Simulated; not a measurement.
Run report: Eu2Sn, geometry relaxation (part 1 of 3)

The run: geometry relaxation of Eu2Sn (Pnma, 12 atoms in the cell). Method and program: DFT PBE, scalar-relativistic, plane waves, PAW, spin-polarised.

The structure derives from a Materials Project entry. Figures and captions count atoms from 1; the log counts them from 0 in places.

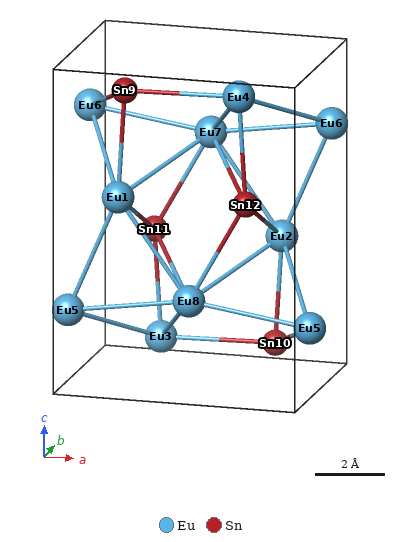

Fig. 1: The structure as given in the input (ball-and-stick view of the cell of the calculation, seen slightly off an axis; atoms are numbered from 1 in the order of the input). An atom can appear more than once, as a periodic image.

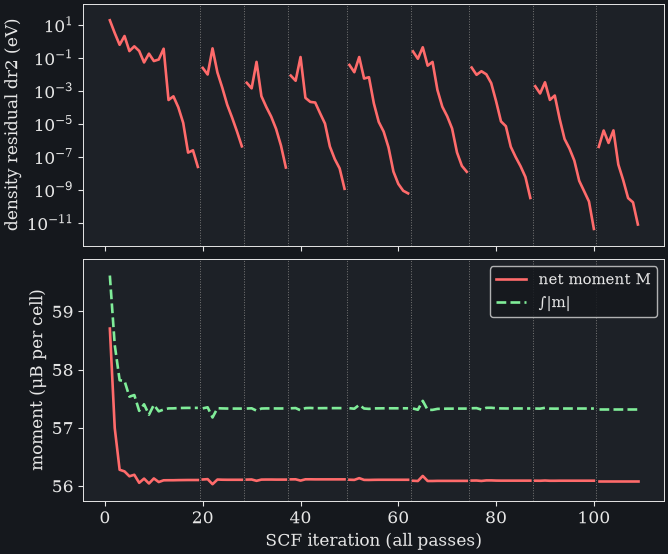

Fig. 2: Convergence of the self-consistent field: density residual dr2 and magnetic moment against the SCF iteration. The dotted lines part the SCF passes of the relaxation: geometry steps, rejected trials and re-solves on a re-selected basis. The 9 passes take 9 to 19 iterations each, 109 in all. The net moment goes from 58.7 to 56.1 μB per cell.

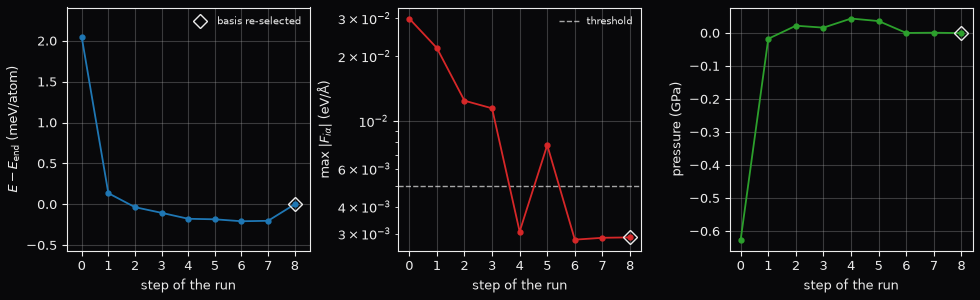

Fig. 3: Progress of the relaxation, step by step (the first geometry is step 0 here and step 1 in the log).

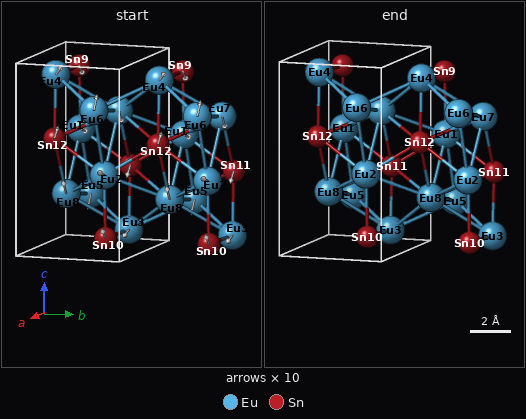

Fig. 4: Before (left) and after (right) the relaxation, at one scale (ball-and-stick view of the cell of the calculation, repeated 1 × 2 × 1, seen slightly off an axis). The white arrows give the displacements (without the part carried along by the change of the cell), magnified 10 times. The largest moves relative to the cell, 0.092 Å, are those of 8 atoms (Eu1, Eu2, Eu3, Eu4 and others). Largest moves by element: Eu 0.092 Å, Sn 0.081 Å. The drawn cell changes as follows: a 7.329 → 7.269 Å (−0.8 %), b 5.545 → 5.472 Å (−1.3 %), c 9.828 → 9.889 Å (+0.6 %); the volume changes by −1.5 %. Among the contacts that change: Eu5–Sn10 3.577 → 3.492 Å, Eu5–Sn9 3.506 → 3.449 Å, Eu1–Sn12 3.463 → 3.407 Å, Eu1–Eu7 3.706 → 3.676 Å. The space group stays Pnma (No. 62). After 7 geometry steps the energy has fallen by 2.2 meV per atom. Largest force component: 0.03 eV/Å at the start, 0.0029 eV/Å at the end. Pressure: −0.63 GPa at the start and 0.00 GPa at the end. A last SCF at the same geometry on a re-selected plane-wave basis shifts the energy by +0.2 meV per atom. (Atoms are counted from 1 in the order of the input.)

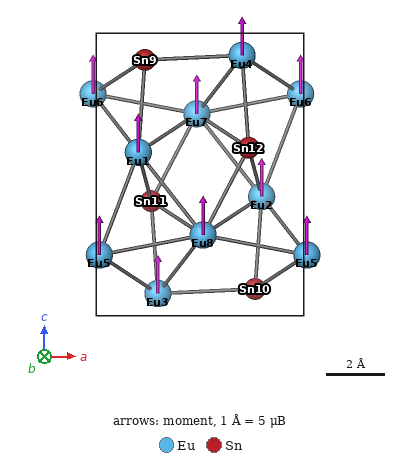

Fig. 5: Magnetic moments of the sites as pink arrows (ball-and-stick view of the cell of the calculation, along the b axis; atoms are numbered from 1 in the order of the input); small moments hardly show. The run is collinear, so the axis drawn is arbitrary. Site moments: Eu5, Eu6, Eu7, Eu8 (6.92 μB); Eu1, Eu2, Eu3, Eu4 (6.81 μB); all 4 Sn atoms (−0.13 μB). They are counted near the atoms and needn't add up to the moment of the cell.

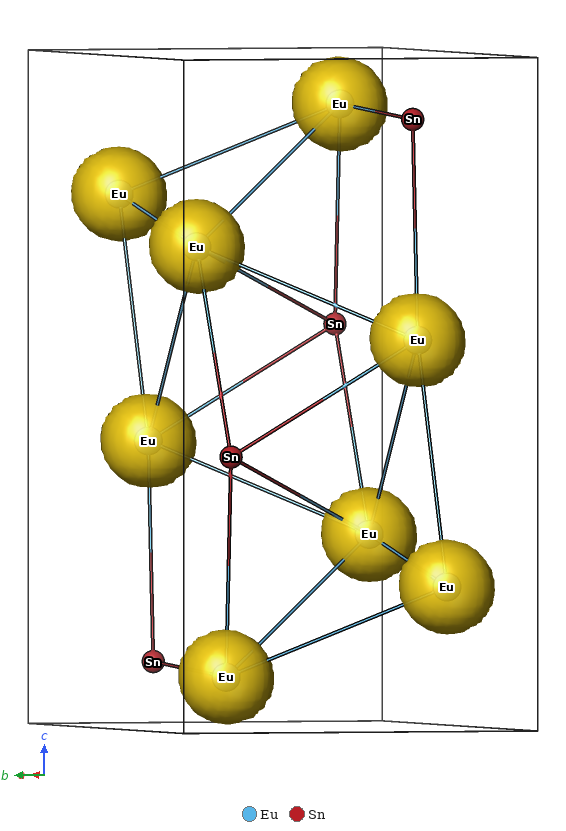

Fig. 6: Isosurface of the spin density at +1 e/Å³ (yellow), seen at an oblique angle. Sticks mark near contacts. The outline is the cell set on symmetry axes. The cell of the calculation (12 atoms) carries 56.1 μB net. Core electrons are frozen (PAW), so the fields are smoothed inside the atomic spheres.

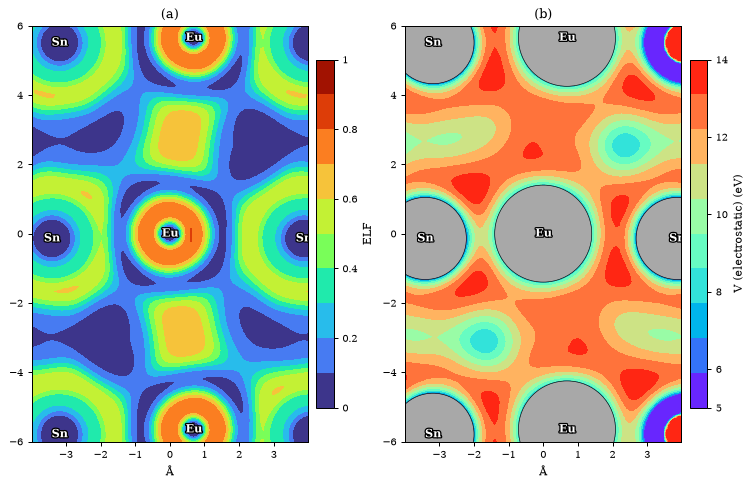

Fig. 7: (a) electron localisation function; (b) electrostatic potential (local pseudopotential plus Hartree) felt by an electron on the (011) plane of the conventional cell. Grey discs, where drawn, cover atomic cores. The section cuts through Eu and Sn sites. Eu–Sn (3.41 Å): the ELF is about 0.30 at the midpoint and 0.10 at its lowest between the atoms (no localised pair between them). The strong features right at Eu lie inside the PAW spheres (semicore, d or f shells) and say nothing about bonding. Outside the cores the potential energy rises away from the atoms and is highest about 2.0 Å from the nearest atoms; outside the discs it spans about 8 eV, and its zero is arbitrary.

The input and output of the run follow.

## Input
```yaml
crystal:
  lattice:
    - [7.32868144, 0.0, 0.0]
    - [0.0, 5.54488366, 0.0]
    - [0.0, 0.0, 9.82777586]
  atoms:
    - { symbol: Eu, position: [0.21486435, 0.25, 0.58117398], spin: 7.49 }
    - { symbol: Eu, position: [0.78513565, 0.75, 0.41882602], spin: 7.49 }
    - { symbol: Eu, position: [0.28513565, 0.75, 0.08117398], spin: 7.49 }
    - { symbol: Eu, position: [0.71486435, 0.25, 0.91882602], spin: 7.49 }
    - { symbol: Eu, position: [0.00820385, 0.25, 0.22252216], spin: 7.63 }
    - { symbol: Eu, position: [0.99179615, 0.75, 0.77747784], spin: 7.63 }
    - { symbol: Eu, position: [0.49179615, 0.75, 0.72252216], spin: 7.63 }
    - { symbol: Eu, position: [0.50820385, 0.25, 0.27747784], spin: 7.63 }
    - { symbol: Sn, position: [0.24248245, 0.25, 0.91147636], spin: -0.14 }
    - { symbol: Sn, position: [0.75751755, 0.75, 0.08852364], spin: -0.14 }
    - { symbol: Sn, position: [0.25751755, 0.75, 0.41147636], spin: -0.14 }
    - { symbol: Sn, position: [0.74248245, 0.25, 0.58852364], spin: -0.14 }
basis:
  ecutwfc: 420
kpoints:
  mp_grid: { grid: [4, 6, 4] }
hamiltonian:
  xc: pbe
scf:
  occupations: { method: gaussian, width: 0.05 }
  lower_state_search: "off"
output:
  forces: true
  stress: true
  eigenvalues: true
  populations: true
  write_density: true
  write_potential: true
  elf: true
  volumetric_format: npy
magnetization:
  spin_polarized: true
relax:
  adjacent_minimum: "off"
  f_tol: 0.005
  max_steps: 80
  cell: { stress_tol: 0.05 }
```

Command:
```bash
dft run input.yaml --threads 8 --pin off --max-ram 14336MiB --backend cpu --events-out ev --progress --plain --runs-dir out
```

## Output
```
Eu: projections on atomic orbitals take those of the free atom [Kr 4d10] 4f7 5s2 5p6 5d0 6s2, of charge +0.00 (hamiltonian.pseudopotentials.projection_atoms); the dataset's partial waves leave at most 1.0e-3 of an orbital's norm unspanned inside its sphere
Engine: dft, aarch64-unknown-linux-gnu
Pseudopotentials: kind: paw
Pseudopotential: Eu, paw, valence charge 17, recommended cutoff 420 eV (normal), Eu.paw
Pseudopotential: Sn, paw, valence charge 14, recommended cutoff 420 eV (normal), Sn.paw
Functional definition: PBE
  parameter kappa = 0.804
  parameter beta = 0.06672455060314922
  exchange = pbe_x(kappa = kappa, mu = beta*pi^2/3)
  correlation = pbe_c(beta = beta)
Crystal: 12 atoms, lattice volume = 399.368 Å³
Basis set: ecut = 420 eV, 7811 PW (Γ), exchange–correlation on 100×80×144 points (8 copies of the dense FFT grid, shifted against one another)
Bands: 152, of which v1, the nominal top of the filled ones, is band 96 counted from 1 (95 counted from 0)
Symmetry: 8 space group operations
Space group: Pnma (ITA 62), of the structure as read, at distance tolerance 7.4e-5 Å
Magnetic group: BNS 62.441 (UNI 539), of the structure as read, at distance tolerance 7.4e-5 Å
k-points: 36 of 96
Non-local potential: Eu, projectors of the file, l = 0: 3, l = 1: 2, l = 2: 2, l = 3: 3
Non-local potential: Sn, projectors of the file, l = 0: 2, l = 1: 2, l = 2: 2, l = 3: 2
PAW form: soft (Blöchl's): semilocal exchange-correlation on the pseudo side does not see the compensation charge
PAW one-centre angular grid: Eu, 590 points (default); XC on 64 Gauss nodes
PAW one-centre angular grid: Sn, 590 points (default); XC on 64 Gauss nodes
Initial density: superposition of atomic densities (chi_scale 0.1, normalization cell)
Starting moments: Σ|m| = 61.04 μB on 12 of 12 sites
Initial wavefunctions: pseudopotential atomic-orbital guess
Functional: x = pbe(κ = 0.804, μ = 0.2195149727645171), c = pbe(β = 0.06672455060314922)
SCF iter   1: F=—  HF=-94218.910679 eV  |F-HF|=—  |Δ(HF+E_count)|=         —  Δρ=2.73e-1 (↑2.73e-1 ↓2.04e-1)  dr2=1.83e1  dr2_m=2.07e2  M=58.706 μB ∫|m|=59.618 μB  β_m=0.30  ethr=3.10e-3  ⟨swp⟩=6.0  Hψ=43745  notcnv=0  defer=24
preconditioner: auto → Kerker (q_TF=auto, 2.415 Å⁻¹)  [metal: Δε(μ)=0.004 eV  Ē_g=12.977 eV  σ=0.050 eV  W_gap=0.04  n_scr=90 (ndim 8)  ℏωp=24.7 eV  f_vac=0.000  D(μ)=13.76/eV (n_scr^D=102)]
spin=Collinear: Kerker preconditioning applied to the charge; magnetization (m = ρ↑ − ρ↓) channel mixes plain (no charge-response kernel on spin).
SCF iter   2: F=—  HF=-94226.830970 eV  |F-HF|=—  |Δ(HF+E_count)|=    7.92e0  Δρ=1.71e-1 (↑1.71e-1 ↓1.46e-1)  dr2=3.08e0  dr2_m=9.16e1  M=56.996 μB ∫|m|=58.424 μB  β_m=0.30  ethr=3.10e-3  ⟨swp⟩=3.5  Hψ=25713  notcnv=0  defer=1492
SCF iter   3: F=—  HF=-94231.587807 eV  |F-HF|=—  |Δ(HF+E_count)|=    4.76e0  Δρ=1.05e-1 (↑1.05e-1 ↓1.05e-1)  dr2=5.98e-1  dr2_m=4.01e1  M=56.278 μB ∫|m|=57.817 μB  β_m=1.00  ethr=1.61e-3  ⟨swp⟩=4.7  Hψ=23963  notcnv=0  defer=1554
SCF iter   4: F=—  HF=-94222.645632 eV  |F-HF|=—  |Δ(HF+E_count)|=    8.94e0  Δρ=3.01e-2 (↑3.01e-2 ↓8.53e-3)  dr2=2.04e0  dr2_m=1.29e0  M=56.250 μB ∫|m|=57.806 μB  β_m=0.30  ethr=3.11e-4  ⟨swp⟩=6.3  Hψ=31750  notcnv=0  defer=1686
SCF iter   5: F=—  HF=-94229.089925 eV  |F-HF|=—  |Δ(HF+E_count)|=    6.44e0  Δρ=9.74e-3 (↑9.74e-3 ↓5.44e-3)  dr2=2.48e-1  dr2_m=1.74e-1  M=56.166 μB ∫|m|=57.535 μB  β_m=0.30  ethr=3.11e-4  ⟨swp⟩=5.5  Hψ=28688  notcnv=0  defer=1620
SCF iter   6: F=—  HF=-94233.391010 eV  |F-HF|=—  |Δ(HF+E_count)|=    4.30e0  Δρ=1.37e-2 (↑1.37e-2 ↓1.98e-3)  dr2=4.82e-1  dr2_m=2.15e-1  M=56.192 μB ∫|m|=57.563 μB  β_m=0.30  ethr=1.29e-4  ⟨swp⟩=5.7  Hψ=28782  notcnv=0  defer=1630
SCF iter   7: F=—  HF=-94234.982999 eV  |F-HF|=—  |Δ(HF+E_count)|=    1.59e0  Δρ=7.30e-3 (↑7.30e-3 ↓1.06e-3)  dr2=2.52e-1  dr2_m=4.71e-2  M=56.054 μB ∫|m|=57.291 μB  β_m=0.30  ethr=1.29e-4  ⟨swp⟩=5.0  Hψ=23877  notcnv=0  defer=1618
SCF iter   8: F=—  HF=-94235.759058 eV  |F-HF|=—  |Δ(HF+E_count)|=   7.76e-1  Δρ=4.08e-3 (↑4.08e-3 ↓8.08e-4)  dr2=5.08e-2  dr2_m=1.75e-2  M=56.126 μB ∫|m|=57.404 μB  β_m=0.30  ethr=1.29e-4  ⟨swp⟩=5.7  Hψ=25171  notcnv=0  defer=1646
SCF iter   9: F=—  HF=-94236.140360 eV  |F-HF|=—  |Δ(HF+E_count)|=   3.81e-1  Δρ=6.92e-3 (↑6.92e-3 ↓5.55e-4)  dr2=1.73e-1  dr2_m=4.44e-2  M=56.042 μB ∫|m|=57.225 μB  β_m=0.30  ethr=2.65e-5  ⟨swp⟩=4.8  Hψ=22860  notcnv=0  defer=1606
Mixer restart at iter 9: flushing history
spin-set hold released at iteration 9 (site moments contracting): the magnetisation degrees of freedom join the quasi-Newton model from the next iteration; the mixer history was flushed
SCF iter  10: F=—  HF=-94236.301016 eV  |F-HF|=—  |Δ(HF+E_count)|=   1.61e-1  Δρ=4.20e-3 (↑4.20e-3 ↓6.76e-4)  dr2=6.19e-2  dr2_m=1.57e-2  M=56.129 μB ∫|m|=57.395 μB  β_m=0.39  ethr=2.65e-5  ⟨swp⟩=4.6  Hψ=22272  notcnv=0  defer=1590
SCF iter  11: F=—  HF=-94236.395950 eV  |F-HF|=—  |Δ(HF+E_count)|=   9.49e-2  Δρ=4.39e-3 (↑4.39e-3 ↓5.34e-4)  dr2=7.68e-2  dr2_m=1.94e-2  M=56.067 μB ∫|m|=57.283 μB  β_m=0.43  ethr=2.65e-5  ⟨swp⟩=5.3  Hψ=21554  notcnv=0  defer=1637
SCF iter  12: F=—  HF=-94236.489242 eV  |F-HF|=—  |Δ(HF+E_count)|=   9.33e-2  Δρ=9.07e-3 (↑9.07e-3 ↓4.08e-4)  dr2=3.45e-1  dr2_m=7.74e-2  M=56.097 μB ∫|m|=57.314 μB  β_m=0.21  ethr=2.65e-5  ⟨swp⟩=5.8  Hψ=27564  notcnv=0  defer=1701  recentre
SCF iter  13: F=—  HF=-94236.457900 eV  |F-HF|=—  |Δ(HF+E_count)|=   3.13e-2  Δρ=4.73e-4 (↑4.73e-4 ↓4.38e-4)  dr2=2.69e-4  dr2_m=7.15e-4  M=56.098 μB ∫|m|=57.333 μB  β_m=0.51  ethr=2.65e-5  ⟨swp⟩=5.6  Hψ=22579  notcnv=0  defer=1651
SCF iter  14: F=—  HF=-94236.466679 eV  |F-HF|=—  |Δ(HF+E_count)|=   8.78e-3  Δρ=4.88e-4 (↑4.88e-4 ↓1.62e-4)  dr2=4.48e-4  dr2_m=3.74e-4  M=56.098 μB ∫|m|=57.334 μB  β_m=0.76  ethr=1.40e-7  ⟨swp⟩=2.2  Hψ=20895  notcnv=0  defer=1572
SCF iter  15: F=—  HF=-94236.466712 eV  |F-HF|=—  |Δ(HF+E_count)|=   3.29e-5  Δρ=1.66e-4 (↑1.66e-4 ↓1.46e-5)  dr2=9.74e-5  dr2_m=2.79e-5  M=56.100 μB ∫|m|=57.339 μB  β_m=0.88  ethr=1.40e-7  ⟨swp⟩=2.3  Hψ=14127  notcnv=0  defer=1567
SCF iter  16: F=—  HF=-94236.466498 eV  |F-HF|=—  |Δ(HF+E_count)|=   2.14e-4  Δρ=5.15e-5 (↑5.15e-5 ↓4.97e-6)  dr2=1.11e-5  dr2_m=2.15e-6  M=56.101 μB ∫|m|=57.341 μB  β_m=0.87  ethr=5.07e-8  ⟨swp⟩=1.7  Hψ=10581  notcnv=0  defer=1553
SCF iter  17: F=—  HF=-94236.466497 eV  |F-HF|=—  |Δ(HF+E_count)|=   1.63e-6  Δρ=5.06e-6 (↑5.06e-6 ↓2.08e-6)  dr2=1.74e-7  dr2_m=2.59e-8  M=56.102 μB ∫|m|=57.342 μB  β_m=0.94  ethr=5.80e-9  ⟨swp⟩=1.6  Hψ=10754  notcnv=0  defer=1549
SCF iter  18: F=—  HF=-94236.466497 eV  |F-HF|=—  |Δ(HF+E_count)|=   5.95e-8  Δρ=7.54e-6 (↑7.54e-6 ↓8.35e-7)  dr2=2.39e-7  dr2_m=4.97e-8  M=56.102 μB ∫|m|=57.342 μB  β_m=0.94  ethr=5.21e-11  ⟨swp⟩=20.1  Hψ=96761  notcnv=0
SCF iter  19: F=-94236.466497 eV  HF=-94236.466497 eV  |F-HF|=2.39e-8  |Δ(HF+E_count)|=   2.93e-8  Δρ=2.06e-6 (↑2.06e-6 ↓3.80e-7)  dr2=2.36e-8  dr2_m=3.69e-9  M=56.102 μB ∫|m|=57.342 μB  ethr=5.21e-11  ⟨swp⟩=7.9  Hψ=62518  notcnv=0
SCF 1 converged in 19 iterations: F = -94236.466497 eV  dr2 = 2.36e-8
  greatest PAW one-centre occupation: 1.001 electrons in one spin orbital (limit 2), on the Eu atom at site 5 (counted from 0), in its partial waves of l = 0
relax step   1: F+E_penalty+E_count = -94236.46649683 eV  Δ(F+E_penalty+E_count) = +0.000e0 eV  max|allowed force component| = 2.998e-2 eV/Å  Δτ_max = 0.0000 Å  P = -0.626 GPa  Ω = 399.368 Å³  (19 SCF iters, dr2 threshold 1.00e-7 eV, accepted)
Crystal: 12 atoms, lattice volume = 391.665 Å³
Basis set: ecut = 420 eV, 7675 PW (Γ), exchange–correlation on 100×80×144 points (8 copies of the dense FFT grid, shifted against one another)
Initial density: handed on by an earlier stage of this run
Starting moments: Σ|m| = 61.04 μB on 12 of 12 sites; this step starts from the density that it was given
Initial wavefunctions: those handed on with the density
iter 1 solved again at ethr=1.21e-5 eV; its pass at ethr=3.10e-3 eV (dr2=2.32e-2 eV) is discarded
```

A run of the PBE cell relaxation behind this (12 atoms in its input) took 9.1 min (wall time) on 8 threads of Intel Xeon Platinum 8175M (Skylake/Cascade Lake), with a peak memory of 4.4 GiB. The host was shared with other jobs. The program was a development build.
